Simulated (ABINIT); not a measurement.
Two runs on TlCl (Pm-3m).

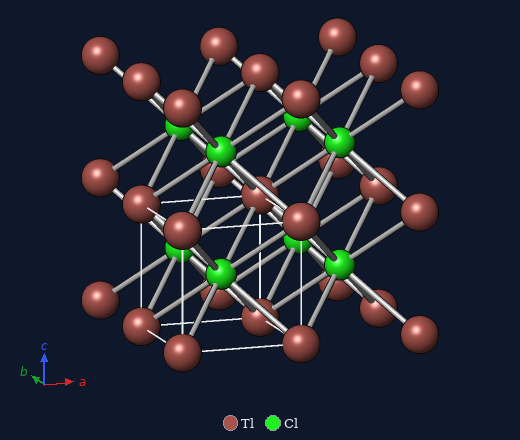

The structure (thallium brown, chlorine green). 2×2×2 cells are drawn. Some periodic images of atoms are drawn too.

The database entry behind the starting cell differs from later determinations by our own check (0.1 to 0.3 % short, probably kX units), so it need not match the best structure at ambient conditions.

```xyz
2
Lattice="3.8340 0.0000 0.0000 0.0000 3.8340 0.0000 0.0000 0.0000 3.8340" Properties=species:S:1:pos:R:3 pbc="T T T"
Tl    0.0000    0.0000    0.0000
Cl    1.9170    1.9170    1.9170
```

The cell and positions come from the Crystallography Open Database and are kept as given unless a step says otherwise. Spin-orbit coupling is left out unless a run names it.

The first (ABINIT, G0W0 on PBE, norm-conserving files, 4×4×4 mesh, 82 bands, screening to 130.6 eV, Godby-Needs plasmon pole) moved the gap on the mesh from 2.08 eV to 3.22 eV.

Question: What gap does the second give (ABINIT, evGW0 on PBE, norm-conserving files, 4×4×4 mesh, 82 bands, screening to 130.6 eV, Godby-Needs plasmon pole, carried to self-consistency)?

3.39 eV, that is +0.17 eV from the first. Updating the levels in G widens the gap a little.

The 4×4×4 mesh is coarse for this cell, which bears on the long-range parts of exchange and screening.

Where an edge is built on 6p states of lead, bismuth or thallium, scalar-relativistic gaps usually stand too wide, by a few tenths to over one eV.

Measured cost of this study's runs, whether or not they are used above (ABINIT, PBE, TlCl, 2 atoms, cutoff 34 Ha), all on 8 MPI ranks of Arm Neoverse V2, shared host:

| run | k-mesh | bands | screening cutoff | frequencies | runs | wall time |
| --- | --- | --- | --- | --- | --- | --- |
| SCF | 6×6×6 | – | – | – | 1 | 7.8 s |
| states at fixed density | 4×4×4 | 90 | – | – | 1 | 14 s |
| screening | 4×4×4 | 82 | 4.8 Ha | plasmon pole | 1 | 10 s |
| G0W0 self-energy | 4×4×4 | 82 | 4.8 Ha | plasmon pole | 1 | 4.8 s |
| evGW0 self-energy, one cycle | 4×4×4 | 82 | 4.8 Ha | plasmon pole | 3 | 38 s each |

Each time is that of one step. Some steps read the files of earlier runs, which need not all be listed here.

[Paths, hosts, dates, memory and timing lines, banners, echoed tables and standing remarks are left out of the program output.]

[Logs are printed without paths, hosts, clocks, repeated set-up lines and the standing remarks that a program may print on its own settings, such as how far it seeks lower states.]

[Runs of the session that timed out or met a known fault of the program may be left out.]

[Hosts, paths, dates, database ids (printed as entryN), source tags and the programs' standing remarks are cut or masked in the printed files.]

[G0W0 gaps are taken among the corrected bands and points alone; a level outside them can change the order at an edge.]

[Where the unnamed code stands beside ABINIT at settings called matched, ABINIT's density can come from a denser mesh and the files from another edition; pairs whose starting gaps differed by over 0.03 eV were left out, so agreement reads better than it is.]
